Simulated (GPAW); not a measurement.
# How the form of the self-energy moves the gap of PbO (P4/nmm)

Aim: compare treatments of exchange, screening and correlation for the gap of PbO (P4/nmm).

Program: GPAW 26.7.0. Level of theory: PBE and many-body steps on it, plane waves. Results are calculated unless marked as measured.

The database entry behind the starting cell differs from later determinations by our own check (c about 1 % long), so it need not match the best structure at ambient conditions.

### 1. Set-up

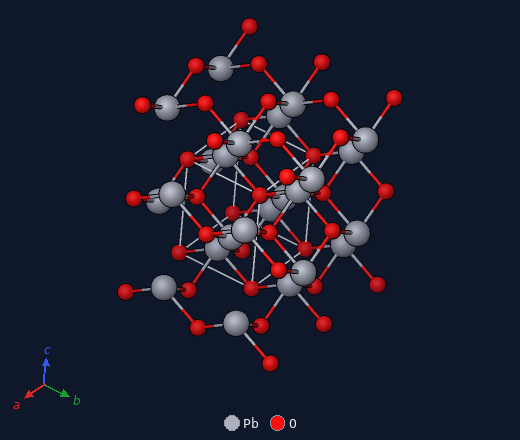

The cell as given, from a free direction (lead light grey, oxygen red). 2×2×2 cells are drawn. Some periodic images of atoms are drawn too.

Structure file:

```
Pb O
1.0
     3.96000    0.00000    0.00000
     0.00000    3.96000    0.00000
     0.00000    0.00000    5.07000
Pb O
2 2
Direct
  0.00000 0.50000 0.23851
  0.50000 0.00000 0.76149
  0.00000 0.00000 0.00000
  0.50000 0.50000 0.00000
```

The cell and positions come from the Crystallography Open Database and are kept as given unless a step says otherwise. Spin-orbit coupling is left out unless a step names it.

### 2. Empty states on the mesh, 4×4×4 mesh, 262 bands

This step: GPAW 26.7.0; DFT, PBE, plane waves, PAW.

The sums over transitions need many empty states on a uniform mesh; this step solves for them.

File run.py:

```python
import json
import numpy as np
from gpaw.mpi import world
from gpaw import GPAW

calc = GPAW('gs.gpw').fixed_density(kpts={'size': (4, 4, 4), 'gamma': True},
    parallel={'domain': 1, 'band': 1},
    txt='nscf.txt')
calc.diagonalize_full_hamiltonian(nbands=262)
calc.write('full.gpw', mode='all')
res = {}
kpts = calc.get_ibz_k_points()
res['kpts'] = kpts
res['eigenvalues'] = [calc.get_eigenvalues(kpt=k) for k in range(len(kpts))]
res['n_electrons'] = calc.get_number_of_electrons()

if world.rank == 0:
    with open('result.json', 'w') as f:
        json.dump(res, f, default=lambda x: x.tolist())
```

Run with:

```console
mpirun -n 4 gpaw python run.py
```

Numbers of over 12 decimals in the logs are rounded to 6 here.

Log:

```text
Diagonalizing LCAO Hamiltonian
Converting LCAO to pw mode
convergence criteria:
- Maximum integral of absolute [eigenst]ate change: 4e-08 eV^2 / valence electron
maximum number of iterations: 100

SCF iterations
|iter     |     time |      energy | eigst |  dens |
|iter:   1|  |             | +1.00 |       |
|iter:   2|  |             | -0.47 |       |
|iter:   3|  |             | -1.50 |       |
[...]
|iter:   8|  |             | -6.11 |       |
|iter:   9|  |             | -7.03 |       |
|iter:  10|  |             | -7.77c|       |
SCF steps: 10
  __  _  _
 | _ |_)|_||  |
 |__||  | ||/\| - 26.7.0

Input parameters:
  mode=PW(ecut=600.0),
  convergence={'density': 1e-06, 'bands': -3},
  gpts=array([24, 24, 30]),
  kpts=MonkhorstPack(size=(4, 4, 4), gamma=True),
  maxiter=100,
  nbands=28,
  occupations=Occupations(name='fermi-dirac', width=0.001, fixmagmom=False),
  parallel={'domain': 1, 'band': 1},
  xc=XC(name='PBE')
Matrix size: 2660x2660
# Writing to full.gpw (mode='all')
  [... matrices ...]

timing:  # [seconds]
  Total: 89.353  # ━━━━━━━━━━━━━━━━━━━━━━━━━━━━━━━━━━━━━━━━━━━━━━━━━━━━━━━━━━
```

It took 97 s on 4 MPI ranks of Arm Neoverse V1, shared host; peak memory 3 GiB.

Numbers from this step:

| Property | Result |
| --- | --- |
| gap | 1.098 eV |
| k of the valence top | 0, 0, 0 |
| k of the conduction bottom | 0.5, 0.5, 0 |
| least direct gap | 2.161 eV |
| k points computed | 18 |
| lowest point of the top converged band, above the valence top | 110.3774 eV |

On this mesh the gap is 1.098 eV.

### 3. G0W0, Godby-Needs plasmon pole

Now the one-shot GW correction: screening in the RPA, then the self-energy of the levels asked for.

This step: G0W0 with a vertex from the rALDA kernel on PBE, plane waves, PAW.

File run.py:

```python
import json
import numpy as np
from gpaw.mpi import world
from gpaw.response.g0w0 import G0W0

gw = G0W0('full.gpw',
    filename='gw',
    kpts=[0, 15],
    bands=(18, 22),
    ecut=125,
    nbands=252,
    integrate_gamma='WS',
    ppa=True,
    xc='rALDA',
    fxc_mode=None,
    fxc_modes=['GWP', 'GWS', 'GWG'],
    do_GW_too=True)
gw.calculate()
res = {mode: {k: v for k, v in r.items() if k != 'sigma_eskwn'}
       for mode, r in gw.all_results.items()}

if world.rank == 0:
    with open('result.json', 'w') as f:
        json.dump(res, f, default=lambda x: x.tolist())
```

Run with:

```console
mpirun -n 4 gpaw python run.py
```

Log:

```text
Using integrator: PointIntegrator
FrequencyGridDescriptor(from 0.000+0.000j to 0.000+27.211j eV, 2 points)
Nonperiodic BCs:  [False False False]
Using integrator: PointIntegrator
FrequencyGridDescriptor(from 0.000+0.000j to 0.000+27.211j eV, 2 points)
Nonperiodic BCs:  [False False False]
  ___  _ _ _
 |   || | | |
 | | || | | |
 |__ ||_____|
 |___|

BZ k-points: Symmetries present (total): 8

  [... matrices ...]
64 k-points: 4 x 4 x 4 Monkhorst-Pack grid + [1/8,1/8,1/8]
18 k-points in the irreducible part of the Brillouin zone
       k-points in crystal coordinates                weights
   0:     0.00000000    0.00000000    0.00000000          1/64
   1:     0.00000000    0.00000000    0.25000000          2/64
   2:     0.00000000    0.00000000    0.50000000          1/64
   3:     0.25000000    0.00000000    0.00000000          4/64
   4:     0.25000000    0.00000000    0.25000000          8/64
   5:     0.25000000    0.00000000    0.50000000          4/64
   6:     0.25000000    0.25000000    0.00000000          4/64
   7:     0.25000000    0.25000000    0.25000000          8/64
   8:     0.25000000    0.25000000    0.50000000          4/64
   9:     0.50000000    0.00000000    0.00000000          2/64
          ...
  17:     0.50000000    0.50000000    0.50000000          1/64

Distributing spins, k-points and bands (1 x 2 x 4) over 4 processes
Number of blocks: 1

Quasi particle states:
k-points (IBZ indices): [0, 15]
Band range: (18, 22)
  [... matrices ...]
Computational parameters:
Plane wave cut-off: 125 eV
Number of bands: 252
Coulomb cutoff: None
Broadening: 0.1 eV

fxc modes: GW, GWG, GWP, GWS
Kernel: rALDA
Using Godby-Needs plasmon-pole approximation:
  Fitting energy: i*E0, E0 = 1.000 Hartree
Summing all q:

Calculating screened Coulomb potential
No Coulomb truncation
FrequencyGridDescriptor(from 0.000+0.000j to 0.000+27.211j eV, 2 points)
Removing empty qpoint cache files...

Calculating chi0 body with:
    Ground state adapter containing:
    Number of spins: 1
    Number of kpoints: 64
    Number of irreducible kpoints: 18
    Number of completely occupied states: 20
    Number of partially occupied states: 20
    Occupied states memory: 5.2734375 M / cpu

    Linear response parametrization:
    q_c: [0.0, 0.0, 0.0]
    Number of frequency points: 2
    Planewave cutoff: 125.0
    Number of bands: 252
    Number of planewaves: 253
    Broadening (eta): 1e-06
    comm.size: 4
    kncomm.size: 4
    blockcomm.size: 1

    Memory estimate of potentially large arrays:
        chi0_wGG: 1.953400 M / cpu
Integrating chi0 body.

Symmetries of q_c:
    Direct symmetries (Uq -> q): 8
    Indirect symmetries (TUq -> q): 8
In total 16 allowed symmetries.

  [... matrices ...]
18 groups of equivalent kpoints. 71.875% reduction.

Integral kind: response function
Integrating chi0 head and wings.

Symmetries of q_c:
    Direct symmetries (Uq -> q): 8
    Indirect symmetries (TUq -> q): 8
In total 16 allowed symmetries.

  [... matrices ...]
18 groups of equivalent kpoints. 71.875% reduction.

Integral kind: response function wings
Calculating rALDA kernel at 125.0 eV cutoff
q point 0 complete
q point 1 complete
q point 2 complete
q point 3 complete
q point 4 complete
q point 5 complete
[...]
q point 13 complete
q point 14 complete
q point 15 complete
[... the further q-points ...]

Results:
f:      Occupation numbers
eps:     KS-eigenvalues [eV]
vxc:     KS vxc [eV]
exx:     Exact exchange [eV]
sigma:   Self-energies [eV]
dsigma:  Self-energy derivatives
Z:       Renormalization factors
qp:      QP-energies [eV]

k-point 0 (0): (0.000, 0.000, 0.000)                GWP
band       f     eps     vxc     exx   sigma  dsigma       Z      qp
                                                                  GWP
  18   1.000   4.064 -20.616 -25.575   4.863  -0.380   0.725   3.994
  19   1.000   5.735 -19.588 -21.991   2.225  -0.304   0.767   5.598
  20   0.000   8.091 -14.027 -10.056  -3.610  -0.225   0.816   8.386
  21   0.000  11.168 -12.719  -8.162  -4.321  -0.217   0.822  11.361
                                                                  GWS
  18   1.000   4.064 -20.616 -25.575   4.656  -0.326   0.754   3.835
  19   1.000   5.735 -19.588 -21.991   2.383  -0.262   0.792   5.719
[...]
GWG
[...]
GW
[...]
k-point 1 (15): (0.500, 0.500, 0.000)                GWP
band       f     eps     vxc     exx   sigma  dsigma       Z      qp
                                                                  GWP
[...]
GWS
[...]
GWG
[...]
GW
[...]
19   1.000   4.672 -21.414 -26.211   4.629  -0.349   0.741   4.548
  20   0.000   6.833 -11.127  -7.864  -3.177  -0.206   0.829   6.904
  21   0.000   6.833 -11.127  -7.864  -3.177  -0.206   0.829   6.904
```

Elapsed: 20 min, on 4 MPI ranks; peak memory 7 GiB.

Numbers from this step:

- gap with the vertex in the polarisability: 1.202 eV
- gap with the vertex in the self-energy: 1.646 eV
- gap with the vertex in both: 1.535 eV
- G0W0 gap on the points computed: 1.348 eV
- least direct G0W0 gap on the computed points: 2.356 eV
- Z at the valence top: 0.7787
- Z at the conduction bottom: 0.8289
- starting gap on the mesh: 1.098 eV
- k of the valence top: 0, 0, 0
- k of the conduction bottom: 0.5, 0.5, 0

The gap on the mesh goes from 1.10 eV to 1.35 eV, a correction of +0.25 eV.

### 4. G0W0 with rALDA vertex

run.py: that of step 3 with these lines changed.

```diff
@@ -9,4 +9,4 @@
     bands=(18, 22),
-    ecut=125,
-    nbands=252,
+    ecut=75,
+    nbands=117,
     integrate_gamma='WS',
@@ -14,5 +14,3 @@
     xc='rALDA',
-    fxc_mode=None,
-    fxc_modes=['GWP', 'GWS', 'GWG'],
-    do_GW_too=True)
+    fxc_mode='GWG')
 gw.calculate()
```

Run with:

```console
mpirun -n 4 gpaw python run.py
```

Log:

```text
Using integrator: PointIntegrator
FrequencyGridDescriptor(from 0.000+0.000j to 0.000+27.211j eV, 2 points)
Nonperiodic BCs:  [False False False]
Using integrator: PointIntegrator
FrequencyGridDescriptor(from 0.000+0.000j to 0.000+27.211j eV, 2 points)
Nonperiodic BCs:  [False False False]
  ___  _ _ _
 |   || | | |
 | | || | | |
 |__ ||_____|
 |___|

BZ k-points: Symmetries present (total): 8

  [... matrices ...]
64 k-points: 4 x 4 x 4 Monkhorst-Pack grid + [1/8,1/8,1/8]
18 k-points in the irreducible part of the Brillouin zone
       k-points in crystal coordinates                weights
   0:     0.00000000    0.00000000    0.00000000          1/64
   1:     0.00000000    0.00000000    0.25000000          2/64
   2:     0.00000000    0.00000000    0.50000000          1/64
[...]
9:     0.50000000    0.00000000    0.00000000          2/64
          ...
  17:     0.50000000    0.50000000    0.50000000          1/64

Distributing spins, k-points and bands (1 x 2 x 4) over 4 processes
Number of blocks: 1

Quasi particle states:
k-points (IBZ indices): [0, 15]
Band range: (18, 22)
  [... matrices ...]
Computational parameters:
Plane wave cut-off: 75 eV
Number of bands: 117
Coulomb cutoff: None
Broadening: 0.1 eV

fxc modes: GWG
Kernel: rALDA
Using Godby-Needs plasmon-pole approximation:
  Fitting energy: i*E0, E0 = 1.000 Hartree
Summing all q:

Calculating screened Coulomb potential
No Coulomb truncation
FrequencyGridDescriptor(from 0.000+0.000j to 0.000+27.211j eV, 2 points)
Removing empty qpoint cache files...

Calculating chi0 body with:
    Ground state adapter containing:
    Number of spins: 1
    Number of kpoints: 64
    Number of irreducible kpoints: 18
    Number of completely occupied states: 20
    Number of partially occupied states: 20
    Occupied states memory: 5.2734375 M / cpu

    Linear response parametrization:
    q_c: [0.0, 0.0, 0.0]
    Number of frequency points: 2
    Planewave cutoff: 75.0
    Number of bands: 117
    Number of planewaves: 123
    Broadening (eta): 1e-06
    comm.size: 4
    kncomm.size: 4
    blockcomm.size: 1

    Memory estimate of potentially large arrays:
        chi0_wGG: 0.461700 M / cpu
Integrating chi0 body.

Symmetries of q_c:
    Direct symmetries (Uq -> q): 8
    Indirect symmetries (TUq -> q): 8
In total 16 allowed symmetries.

  [... matrices ...]
18 groups of equivalent kpoints. 71.875% reduction.

Integral kind: response function
Integrating chi0 head and wings.

Symmetries of q_c:
    Direct symmetries (Uq -> q): 8
    Indirect symmetries (TUq -> q): 8
In total 16 allowed symmetries.

  [... matrices ...]
18 groups of equivalent kpoints. 71.875% reduction.

Integral kind: response function wings
Calculating rALDA kernel at 75.0 eV cutoff
q point 0 complete
q point 1 complete
q point 2 complete
[...]
q point 13 complete
q point 14 complete
[... the further q-points ...]

Results:
f:      Occupation numbers
eps:     KS-eigenvalues [eV]
vxc:     KS vxc [eV]
exx:     Exact exchange [eV]
sigma:   Self-energies [eV]
dsigma:  Self-energy derivatives
Z:       Renormalization factors
qp:      QP-energies [eV]

k-point 0 (0): (0.000, 0.000, 0.000)                GWG
band       f     eps     vxc     exx   sigma  dsigma       Z      qp
                                                                  GWG
  18   1.000   4.064 -20.616 -25.575   5.058  -0.342   0.745   4.137
  19   1.000   5.735 -19.588 -21.991   2.684  -0.273   0.785   5.956
  20   0.000   8.091 -14.027 -10.056  -2.954  -0.197   0.836   8.941
[...]
k-point 1 (15): (0.500, 0.500, 0.000)                GWG
band       f     eps     vxc     exx   sigma  dsigma       Z      qp
                                                                  GWG
[...]
20   0.000   6.833 -11.127  -7.864  -2.644  -0.190   0.840   7.353
  21   0.000   6.833 -11.127  -7.864  -2.644  -0.190   0.840   7.353
```

It took 4.8 min on 4 MPI ranks; peak memory 3.6 GiB; 19 min of CPU time.

This step gave:

* quasiparticle gap on the points computed: 1.397 eV
* least direct quasiparticle gap on the computed points: 2.521 eV
* Z at the valence top: 0.7853
* Z at the conduction bottom: 0.8402
* starting gap on the mesh: 1.098 eV
* k of the valence top: 0, 0, 0
* k of the conduction bottom: 0.5, 0.5, 0

Against G0W0 in GPAW (4×4×4 mesh, 252 bands, screening to 125 eV, Godby-Needs plasmon pole), the gap moves by +0.049 eV.

### 5. Side by side

Times are wall times on 4 MPI ranks of Arm Neoverse V1, shared host, good to a factor of about two.

| run | mesh | bands | screening cutoff (eV) | DFT gap (eV) | gap on the mesh (eV) | direct (eV) | time |
| --- | --- | --- | --- | --- | --- | --- | --- |
| G0W0, Godby-Needs plasmon pole | 4×4×4 | 252 | 125 | 1.098 | 1.348 | 2.356 | 20 min |
| G0W0 with rALDA vertex | 4×4×4 | 117 | 75 | 1.098 | 1.397 | 2.521 | 4.8 min |

### 6. Results

```yaml
g0w0_godby_needs_plasmon_pole: 1.348 eV
g0w0_with_ralda_vertex: 1.397 eV
known_limits: not at the basis limit; no spin-orbit coupling; coarse k mesh
```

What this shows: G0W0 with rALDA vertex: +0.049 eV against G0W0, Godby-Needs plasmon pole, at other bands or cutoff, so not like for like. With the rALDA kernel as a vertex the gap is 1.20 eV (in the polarisability), 1.65 eV (in the self-energy) and 1.54 eV (in both), against 1.35 eV without. Bands and cutoff are finite, so the gap is not at the basis limit. The miss can reach some tenths of an eV and take either sign; the mesh is an error of its own. These stock PAW sets were not made for GW. In the G0W0 runs levels were corrected at 2 k points alone, so a gap called «on the mesh» is the least over those, and an edge elsewhere would be missed. The 4×4×4 mesh is coarse for this cell, which bears on the long-range parts of exchange and screening. Where an edge is built on 6p states of lead, bismuth or thallium, scalar-relativistic gaps usually stand too wide, by a few tenths to over one eV. The many-body steps are scalar-relativistic: spin-orbit coupling is not in them.

[Paths, hosts, dates, memory and timing lines, banners, echoed tables and standing remarks are left out of the program output.]

[Logs are printed without paths, hosts, clocks, repeated set-up lines and the standing remarks that a program may print on its own settings, such as how far it seeks lower states.]

[Runs of the session that timed out or met a known fault of the program may be left out.]

[Hosts, paths, dates, database ids (printed as entryN), source tags and the programs' standing remarks are cut or masked in the printed files.]
